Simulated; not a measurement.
# Ag_Al in AlN (P6_3mc), charge −1, part 2 of 2

One charge state (−1) of a substitutional impurity in AlN (P6_3mc), run in a cell of 72 host atoms with 1 Al taken out and 1 Ag put in.

Plane-wave PAW DFT, r2SCAN; relaxation and single points of a defect supercell at fixed charge in a uniform background.

So far: Starting point; Relaxing the atoms, r2SCAN.

**3. Levels and charges at this geometry**

Level of this step: plane-wave PAW DFT, r2SCAN; single point of a charged defect supercell on the structure relaxed with r2SCAN; PAW set soft_1.

Defect states can disperse in a cell of this size, so the energy is taken again at a 2×2×2 shifted mesh, on the relaxed structure. This run also reports how far each state near the gap is spread, and the spin density at the nuclei.

The sampling is now a 2×2×2 shifted mesh.

Input file qm1_M1.point/input.yaml:

```yaml
crystal:
  checkpoint: "../qm1_M1.relax.run"
  host: checkpoint
total_charge: -1
basis:
  ecutwfc: 500
  xc_grid: 2
hamiltonian:
  xc: r2scan
  pseudopotentials: { kind: paw, paw: { folder: soft_1 } }
kpoints:
  mp_grid: { grid: [2, 2, 2], shift: [0.5, 0.5, 0.5] }
magnetization:
  spin_polarized: true
  initial_magnetization: 1
  spin_locking: { lock_magnetization: hard }
scf:
  occupations: { method: fermi_dirac, width: 0.01 }
  max_iter: 60
output:
  forces: true
  eigenvalues: true
  charged_corrections:
    epsilon: [4.49, 4.49, 4.72]
    static_epsilon: [8.15, 8.15, 9.65]
    defect_position: [0.444444, 0.555556, 0.499602]
  eigenstates: { localisation: true }
  populations: true
  efg: {}
checkpoint:
  read: "../qm1_M1.relax.run"
  write: "../qm1_M1.point.run"
  compress: false
  write_wavefunctions: false
  write_every: 100000
```

Launch:

```sh
$ dft run input.yaml --threads 4 --pin off --max-ram 15073MiB --backend cpu --events-out ev --progress --plain --runs-dir out
```

Numbers of over 12 decimals in the logs are rounded to 6 here.

What it wrote:

```text
[...]
crystal.checkpoint: the structure is that of <dir>, a `relax` run, at its step 7: its result, under r2scan at a charge of -1 e; 72 atoms read, 0 with a starting moment; crystal.structure_sha256 for this input is
Ag: output.efg is read without spin–orbit coupling, which moves field gradients at and beside such atoms by some per cent and up to a factor of two; PAW files take it under magnetization.noncollinear and magnetization.spin_orbit
[...]
Crystal: 72 atoms, lattice volume = 748.907 Å³
Basis set: ecut = 500 eV, 18913 PW (Γ), exchange–correlation on 144×144×150 points (8 copies of the dense FFT grid, shifted against one another)
Bands: 225, of which v1, the nominal top of the filled ones, is band 153 counted from 1 (152 counted from 0)
Symmetry: 1 space group operations
[...]
k-points: 4 of 8 (time reversal used)
[...]
Stability of the state it starts from, as read at its close in the collinear treatment: not read, because the mixer in use, unlike msr1, does not test its closes by its own steps (another_mixer); its run was given moments
Starting moments: Σ|m| = 1 μB on 72 of 72 sites; this step starts from the density that it was given
[...]
SCF iter  13: F=-40472.324156 eV  HF=-40472.324156 eV  |F-HF|=6.04e-10  |Δ(HF+E_count)|=   6.50e-9  Δρ=4.43e-7 (↑4.43e-7 ↓4.42e-7)  dr2=2.97e-9  dr2_τ=5.09e-11  dr2_m=1.15e-10  M=1.000 μB ∫|m|=1.154 μB  ethr=7.84e-12  ⟨swp⟩=3.0  Hψ=4272  notcnv=0
SCF 1 converged in 13 iterations: F = -40472.324156 eV  dr2 = 2.97e-9
[...]
this state was not tested for a lower state beside it, because the mixer in use, unlike msr1, does not test its closes by its own steps (another_mixer; see scf.mixing.algorithm and scf.lower_state_search)
SCF converged after 13 iterations
Magnetization: 1.0000 μB (153.0000 up, 152.0000 down)
Absolute magnetization: 1.1547 μB (∫|ρ↑−ρ↓|, with the PAW one-centre terms)
[...]
Per-site moments (μB) at R_I (Å): [(3.550339788753856e-5, 0.776498), (-0.000163054, 0.745328), (-7.683776808435446e-5, 0.776285), [... 69 left out ...]
Free energy (F): -40472.324156 eV
[...]
Internal energy: -40472.323764 eV  (E = F + TS)
E sigma→0 (E₀):  -40472.323960 eV
Entropy (-TS):   -0.000392 eV (-0.005 meV/atom)
Fermi energy:    8.581939 (↑ 10.484425, ↓ 8.581939) eV
[...]
--- Forces (eV/Å), atoms counted from 1 ---
  atom   1  Al     0.01600061    -0.02114135    -0.03080359
  atom   2  Al    -0.05034301     0.00185438    -0.02152813
  [... 6 atoms left out ...]
  atom   9  Al     0.01670169    -0.02127340     0.00948937
  [... 1 atom left out ...]
  atom  11  N     -0.02941463     0.07896345    -0.06780248
  [... 21 atoms left out ...]
  atom  33  Al     0.01713942    -0.00949236    -0.07966836
  atom  34  Ag     0.02068066    -0.00724904     0.01099669
  atom  35  N      0.07707621    -0.04986865     0.05232897
  atom  36  N     -0.03273089     0.02039185     0.02923712
  atom  37  Al     0.00632398    -0.00330478    -0.00897284
  [... 2 atoms left out ...]
  atom  40  N      0.00227400    -0.00203966     0.07025554
  atom  41  Al     0.02372281    -0.00448151     0.00652077
  [... 1 atom left out ...]
  atom  43  N     -0.08987659    -0.02178604    -0.06580714
  [... 29 atoms left out ...]
  max |Σ_I F_I| component: 2.80e-2 eV/Å
--- PAW observables at the nuclei: V_zz in 10²¹ V/m², potentials from the cell's mean, atoms counted from 1 ---
  [... 16 lines on atoms farther from the defect left out ...]
  atom   9  Al V_zz =    -0.911390   η = 0.5592   by run symmetry: allowed
            electrostatic potential = -1231.223845 V   contact ρ = 10108.245480 e/Å³   contact ρ_s (e/Å³): all electrons +0.009333, valence +0.008022
  [... 2 lines on atoms farther from the defect left out ...]
  atom  11  N  V_zz =    +2.330557   η = 0.2780   by run symmetry: allowed
[...]
atom  33  Al V_zz =    -1.181160   η = 0.2667   by run symmetry: allowed
[...]
atom  34  Ag V_zz =   +22.907556   η = 0.1540   by run symmetry: allowed
[...]
atom  35  N  V_zz =    +1.436717   η = 0.4915   by run symmetry: allowed
[...]
atom  36  N  V_zz =    +0.280712   η = 0.2469   by run symmetry: allowed
[...]
atom  37  Al V_zz =    +1.148272   η = 0.6838   by run symmetry: allowed
[...]
atom  40  N  V_zz =    +5.722438   η = 0.0048   by run symmetry: allowed
[...]
atom  41  Al V_zz =    -0.912927   η = 0.5580   by run symmetry: allowed
[...]
atom  43  N  V_zz =    +2.329427   η = 0.2772   by run symmetry: allowed
[...]
F Makov-Payne    = n/a  (the rows are of the electrons' constant alone; dft place-levels tells what screens the charge)
[...]
--- Band table (eV; the first three rows and the last of 8) ---
[...]
[... further k-points left out ...]
--- Löwdin populations: 72 sites ---
  site symbol       q [e]    m [muB]
     0     Al      1.8720     0.0000
     1     Al      1.8921    -0.0040
  [... 6 atoms left out ...]
     8     Al      1.8935    -0.0003
  [... 1 atom left out ...]
    10      N      6.1030     0.1057
  [... 21 atoms left out ...]
    32     Al      1.8933    -0.0005
    33     Ag     17.9979     0.2522
    34      N      6.1252     0.0545
    35      N      6.0636     0.0286
    36     Al      1.8836    -0.0062
  [... 2 atoms left out ...]
    39      N      5.9771     0.3751
    40     Al      1.8935    -0.0003
  [... 1 atom left out ...]
    42      N      6.1029     0.1059
  [... 29 atoms left out ...]
  spilling = 0.008347 (of n_electrons = 305.000000)
```

Run time: 4.2 min. Hardware: 4 threads of Arm Neoverse V1, shared host; peak memory 4.7 GiB; 16 min of CPU time.

Under r2SCAN at a 2×2×2 shifted mesh the largest force component on this structure is 0.09 eV/Å.

From eigenstates.tsv, first k-point; energies on the run's zero. The participation number counts the atoms that a state is spread over, of 72; bands count from 0.

```csv
spin,band,energy (eV),occupation,participation,largest share on,share
down,146,6.768,1.00,35.3,N43,0.06
down,147,6.844,1.00,32.1,N35,0.10
down,148,6.909,1.00,21.8,N43,0.12
down,149,6.998,1.00,15.3,Ag34,0.16
down,150,8.121,1.00,5.6,Ag34,0.31
down,151,8.419,1.00,5.8,N35,0.29
down,152,8.655,0.00,5.6,Ag34,0.30
down,153,13.092,0.00,65.3,Al61,0.02
down,154,13.141,0.00,62.8,Al70,0.03
down,155,13.203,0.00,66.1,Ag34,0.03
down,156,13.357,0.00,62.1,Al22,0.03
up,147,6.809,1.00,30.4,N35,0.10
up,148,6.865,1.00,25.9,N43,0.11
up,149,6.938,1.00,18.5,N11,0.13
up,150,7.839,1.00,6.9,Ag34,0.28
up,151,7.970,1.00,6.0,Ag34,0.29
up,152,8.283,1.00,5.9,N35,0.28
up,153,13.081,0.00,65.5,Al54,0.02
up,154,13.132,0.00,65.0,Al70,0.02
up,155,13.165,0.00,64.7,Ag34,0.03
up,156,13.351,0.00,62.3,Al22,0.03
up,157,13.441,0.00,61.6,Al29,0.03
```

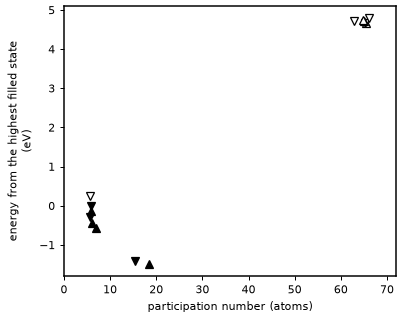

States next to the filling edge at the first k-point: energy against spread. Filled marks are occupied, open marks empty; triangles up and down are the spins.

Under r2SCAN at the first k-point of a 2×2×2 shifted mesh, the highest filled state is spin down, spread over 6 of 72 atoms, and the lowest empty one, 0.24 eV above it, is spin down, spread over 6 of 72 atoms.

Valence electrons by atom (Löwdin), nearest atoms first, with the excess over far atoms of the same element, which can also hold differences between inequivalent host sites (the log counts sites from 0):

```
atom  distance from the centre (Å)  electrons  excess
Ag34                          0.03     17.998       -
 N35                          2.15      6.125   0.048
 N40                          2.15      5.977  -0.100
 N43                          2.17      6.103   0.026
 N11                          2.17      6.103   0.026
 N36                          3.07      6.064  -0.013
Al37                          3.09      1.884   0.013
Al33                          3.09      1.893   0.023
```

The largest moments in the atoms' spheres: Ag34 0.26, N40 0.24, N43 0.07, N11 0.07, N35 0.04, N36 0.02 μB.

Isotropic hyperfine couplings from the contact spin densities (Fermi contact term with core polarisation, no dipolar part), the largest:

| atom | isotope | distance from the centre (Å) | contact spin density (e/Å³) | A (MHz) |
| --- | --- | --- | --- | --- |
| Ag34 | 107Ag | 0.03 | -2.22 | 59.9 |
| N40 | 14N | 2.15 | 0.502 | 24.0 |
| Al37 | 27Al | 3.09 | -0.0837 | -14.4 |
| Al13 | 27Al | 3.11 | -0.0808 | -14.0 |
| Al45 | 27Al | 3.11 | -0.0808 | -14.0 |
| Al38 | 27Al | 4.97 | 0.0439 | 7.6 |
| N36 | 14N | 3.07 | 0.130 | 6.2 |
| N43 | 14N | 2.17 | 0.0948 | 4.5 |
| N11 | 14N | 2.17 | 0.0948 | 4.5 |
| Al33 | 27Al | 3.09 | 0.0234 | 4.0 |

From the caveats of place-levels on the r2SCAN run of this state at a 2×2×2 shifted mesh, each cut to its opening words:

- charge −1 (1 μB): it parts from the run at its places by a charge that spreads by about 1.6 Å along one vector (1.4 Å or more is wide), by its potential at epsilon [4.49, 4.49, [...]
- charge −1 (1 μB): flagged: stability check not made

**4. What came out**

| Property | Result |
| --- | --- |
| charge | −1 |
| total moment | 1.00 μB, locked in the input |
| energy gained in the first finished relaxation of this state as set up | 5.68 eV, from the randomly displaced start |
| largest displacement from the ideal sites | 0.28 Å |
| neighbours of Ag34 | N 2.15, N 2.16, N 2.16, N 2.18, N 3.08, Al 3.09, Al 3.09, Al 3.09, Al 3.09, Al 3.09, Al 3.09, Al 3.10, Al 3.11, Al 3.12 Å |
| correction by place-levels, image charge and alignment (r2SCAN) | 0.02 eV |
| move of Ag34 off its site | 0.03 Å |
| highest filled state at the first k-point | spin down, spread over 6 of 72 atoms |
| lowest empty state at the first k-point | 0.24 eV above it, spin down, spread over 6 of 72 atoms |
| largest moment in an atom's sphere | 0.26 μB on Ag34; 1 other comes within a tenth of that |
| largest contact hyperfine coupling | 60 MHz (107Ag, Ag34) |

**Reading.** At charge −1 the cell relaxes by 5.68 eV from its start (a figure that depends in part on that start) in its first finished relaxation; after the last one (r2SCAN) atoms stand up to 0.28 Å from the ideal sites; at the first k-point the highest filled state is spread over 6 of 72 atoms and the lowest empty one lies 0.24 eV above it. place-levels (r2SCAN) holds charge −1 at 1 μB, and puts (0/−1) at 1.44 eV and (−1/−2) at 2.11 eV above the valence top, with a gap of 4.88 eV. The energy fell by 5.680 eV from the randomly displaced start; against the sites as typed, N43 ends farthest off, by 0.28 Å, once the mean shift is taken out. Against a neutral run at the same places, place-levels reads the difference in charge as wide (1.56 Å where it is widest against the cell, wide from 1.40 Å); the carrier so read can be that of either run. Limits: r2SCAN makes the gap too small and tends to spread out bound carriers; spin–orbit coupling, which can matter with heavy atoms, is left out.

[Logs are printed without paths, hosts, clocks, repeated set-up lines and the standing remarks that a program may print on its own settings, such as how far it seeks lower states.]

[Hosts, paths, dates, database ids (printed as entryN), source tags and the programs' standing remarks are cut or masked in the printed files.]

[A defect's name tells the site on which it was built; relaxed atoms can leave that site.]

[For some hosts the program warned that the k-mesh of the response run may be too coarse for force constants and the static dielectric constant; such warnings are not shown here.]
